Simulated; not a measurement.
**TiAl: density, localisation and related maps**

Input

```
crystal:
  lattice:
    - [2.8299, 0.0, 0.0]
    - [0.0, 2.8299, 0.0]
    - [0.0, 0.0, 3.8873]
  atoms:
    - { symbol: Ti, position: [0.0, 0.0, 0.0] }
    - { symbol: Al, position: [0.5, 0.5, 0.5] }
basis:
  ecutwfc: 520.0
kpoints:
  mp_grid: { grid: [16, 16, 12] }
hamiltonian:
  xc: pbesol
scf:
  occupations: { method: gaussian, width: 0.15 }
output:
  forces: true
  stress: true
  eigenvalues: true
  write_density: true
  write_potential: true
  elf: true
  volumetric_format: npy
```

Command:

```sh
dft run input.yaml --threads 1 --pin off --max-ram 2048MiB --backend cpu --events-out ev --progress --plain --runs-dir out
```

Below, planes, directions and counts refer to the conventional cell (a = 2.83 Å, b = 2.83 Å, c = 3.89 Å, α = 90.00°, β = 90.00°, γ = 90.00°).

Space group P4/mmm; computed without spin polarisation.

These are results of DFT PBEsol, scalar-relativistic, plane waves, PAW, not measurements.

In a PAW calculation such maps are meaningful between the atoms, not at the nuclei.

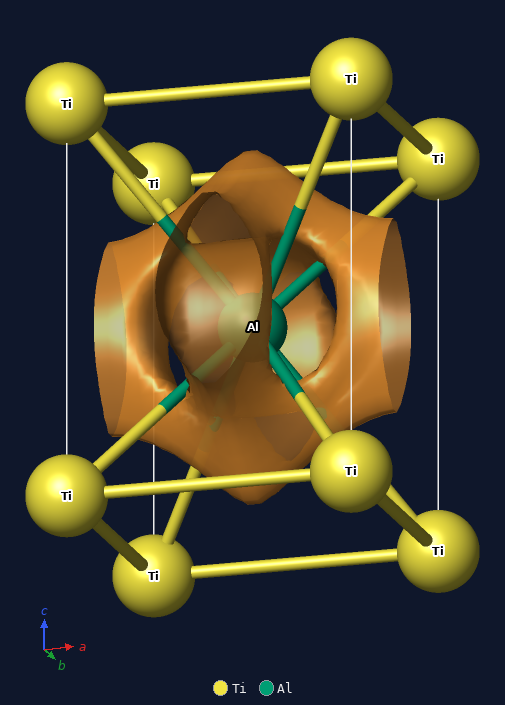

Figure 1. Isosurface of the electron localisation function at 0.6 (orange), seen at an oblique angle. Core shells and regions of very low density are left out. Sticks mark near contacts.

What do the ELF domains correspond to?

The surface consists of sheets that run through the cell in two directions, counted in one cell of 2 atoms. Any copies at cell faces, edges or corners count once.


Ti–Al (2.79 Å): the ELF is about 0.35 at the midpoint. Al–Al (2.83 Å): the ELF peaks at about 0.70 between the atoms.

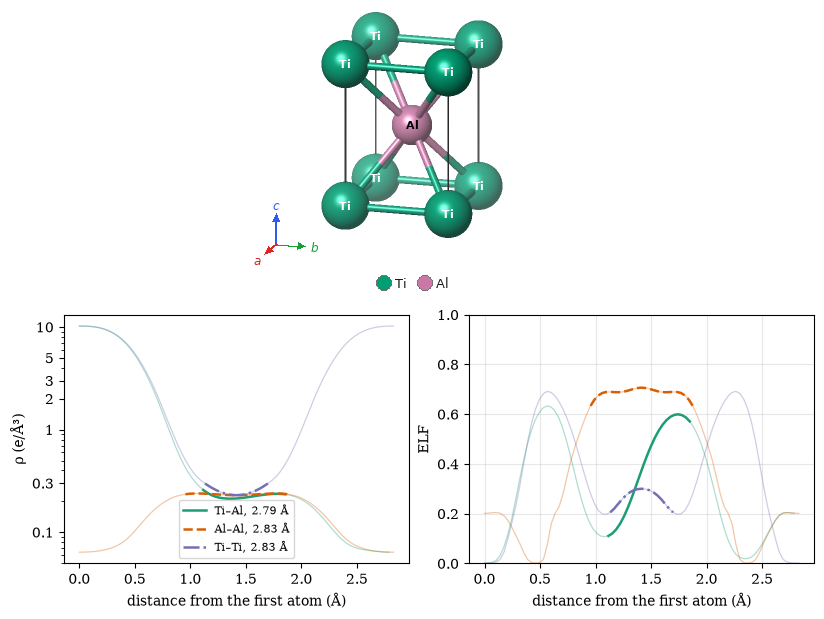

Figure 2. Valence electron density and electron localisation function along straight lines between neighbouring atoms. Thin, pale parts lie inside the atomic spheres. The structure is drawn too.

Compare the contacts.

Ti–Al (2.79 Å): the density is about 0.21 e/Å³ at the midpoint; the ELF is about 0.35 at the midpoint.
Al–Al (2.83 Å): ρ is about 0.23 e/Å³ halfway; the ELF peaks at about 0.70 between the atoms.
Ti–Ti (2.83 Å): ρ is about 0.23 e/Å³ halfway; the ELF is about 0.30 at the midpoint.

Metal or insulator at this level of theory?

It is metallic or semimetallic at this level of theory: no gap opens.

Run time: the PBEsol single point behind this (2 atoms in its input) took 5.2 s of wall time on one thread of Intel Xeon 6975P-C (Granite Rapids), with a peak memory of 0.49 GiB. The host was shared, and the program was a development build.
